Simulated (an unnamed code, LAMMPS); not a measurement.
# Settings and their price: rapidly quenched Si24Mg76 (at. %) (110 atoms)

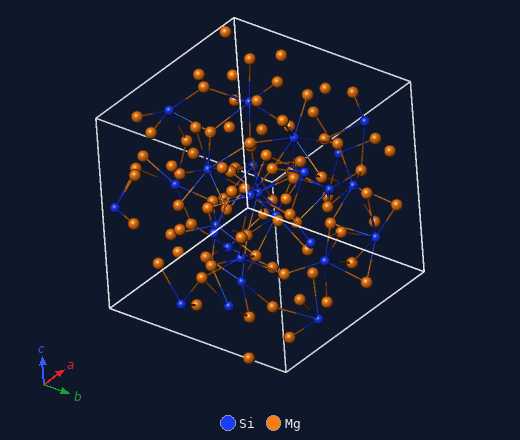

The cell (silicon blue, magnesium orange). Bonds to atoms that aren't drawn are left out. Some periodic images of atoms are drawn too.

Density of this cell: 1.82 g/cm³. The cell holds 110 atoms: 26 Si and 84 Mg. Cell: a = 13.636 Å, b = 13.636 Å, c = 13.636 Å, α = 90.0°, β = 90.0°, γ = 90.0°. 110 atoms (26 Si, 84 Mg) placed at random at 1.75 g/cm³, melted at 2000 K for 10 ps at fixed volume with the MEAM Al-Si-Mg-Cu-Fe potential (Jelinek et al., Phys. Rev. B 85, 245102 (2012)). Quenched from 2000 K to 300 K at 5 K/ps and zero pressure, held 5 ps.

Geometry: as in the input.

Reference run: Kohn-Sham DFT, PBE, PAW (set soft_2), plane waves (unnamed code), cutoff 420 eV, Γ point, methfessel-paxton smearing of 0.15 eV.

| Property | Result |
| --- | --- |
| r.m.s. force component | 0.3005 eV/Å |
| pressure | -1.998 GPa |
| spacing of highest filled and lowest empty level | 0.0602 eV |
| SCF cycles | 9 |
| time | 60 s on 4 threads of Arm Neoverse V1, shared host |

**Question.** The same geometry is run again with each of these changes. How far do the results move, and how long does each run take?
- spin polarised
- k-mesh 2×2×2
- functional BLYP
- functional LDA
- cutoff 500 eV

Each row is set against the plane-wave reference (Kohn-Sham DFT, PBE, PAW (set soft_2), plane waves; r.m.s. force component 0.300 eV/Å). Energies are set beside the reference only for runs with its functional, potentials and electron count. The program adds a Pulay correction for the finite basis to its stress, so pressure follows the cutoff otherwise than in a code without one. Times are for 4 threads of Arm Neoverse V1, shared host. The reference's time includes grids, which some other runs skip.

```
             run  Δ force, r.m.s. (meV/Å)  share of r.m.s. force (%)  Δ energy (meV/atom)  Δ pressure (GPa)  cycles    time  host memory (GiB)
       reference                        -                          -                    -                 -       9    60 s                3.6
spin polarised §                    0.004                     0.0013                    0                 0      14    97 s                6.0
    k-mesh 2×2×2                     80.4                       26.7                -21.6            -0.166       8  11 min                 11
 functional BLYP                     54.0                       18.0                    -              1.48      10    61 s                3.7
  functional LDA                     38.2                       12.7                    -             -2.06       9    56 s                3.4
   cutoff 500 eV                    0.032                     0.0107               -0.157           -0.0012       9    73 s                4.5
```

§ No starting moments were typed, so this run doesn't test for magnetism.

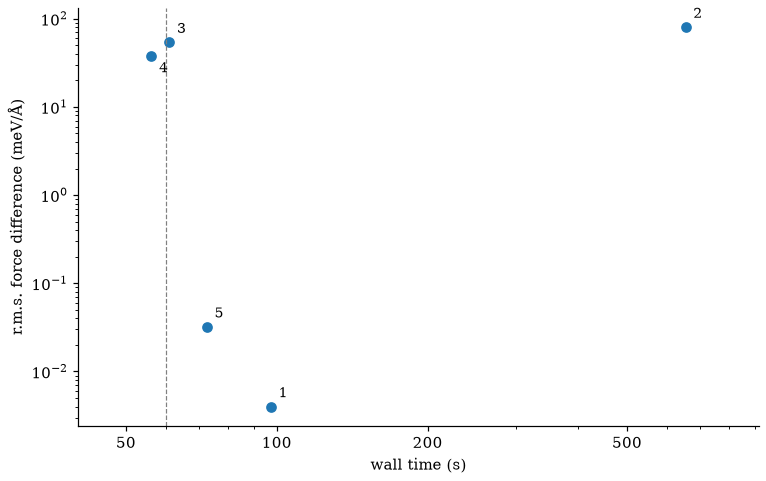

Force difference from the reference against wall time; the dashed line marks the reference's time. Points: 1 spin polarised; 2 k-mesh 2×2×2; 3 functional BLYP; 4 functional LDA; 5 cutoff 500 eV.

Among the changes of functional, dispersion, potentials or spin set against this reference that can be judged, functional BLYP moves the forces most, by 54 meV/Å r.m.s. (18 %). Left aside here: spin polarised (0.004 meV/Å). Among numerical settings the force difference runs from 0.032 meV/Å (cutoff 500 eV) to 80 meV/Å (k-mesh 2×2×2). The tighter setting k-mesh 2×2×2 moves forces by 27 %, so the reference isn't converged in that respect. 

[Logs are printed without paths, hosts, clocks, repeated set-up lines and the standing remarks that a program may print on its own settings, such as how far it seeks lower states.]

[Hosts, paths, dates, database ids (printed as entryN), source tags and the programs' standing remarks are cut or masked in the printed files.]
